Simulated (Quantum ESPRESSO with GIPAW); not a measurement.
# Chemical-shift anisotropy of ¹³C in CSO

CSO in the monoclinic space group Cm. GIPAW with PBEsol, as programmed for Quantum ESPRESSO, gave the shielding tensors, with the atoms as given. A straight line, fitted to 6 measured shifts of other solids with a scatter of 0.8 ppm, turns shielding into shift; the zero is tetramethylsilane. The plot shows what the C site would give in a powder that doesn't spin, from the shielding tensor alone; couplings to other nuclei are left out, and 9.8 ppm of broadening is added.

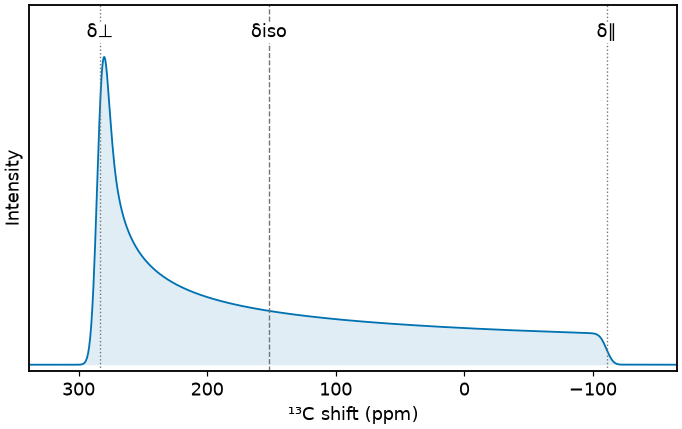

Each C atom has one O and one S at 1.18 to 1.56 Å. Two of the three principal shifts coincide, so the pattern has one high edge at δ⊥ = 283.3 ppm, where the field lies across the unique axis, and runs out at δ∥ = −110.6 ppm, where it lies along it. Far more crystallites have the axis across the field than along it, which is why the edge at δ⊥ is the high one. The span is 393.9 ppm; the mean of the three, 152.0 ppm, is where the line stands under fast magic-angle spinning. The most shielded direction (δ₃₃) points along the short bond to O. The run says nothing on whether this crystal structure is the stable one.

Unless a measurement is named, the values are calculated.

Measured cost of this study's runs, whether or not they are used above (PBEsol, CSO, 3 atoms, k-mesh 4×4×4, cutoff 55 Ry), all on 4 MPI ranks of AMD EPYC 9R45 (Zen 5), shared host:

| program | run | wall time |
| --- | --- | --- |
| Quantum ESPRESSO's pw.x | SCF | 17 s |
| Quantum ESPRESSO's gipaw.x | NMR shieldings | 33 s |

Each time is that of one step. Some steps read the files of earlier runs, which need not all be listed here.

[This study's Quantum ESPRESSO runs used a patched development version (8.0dev).]
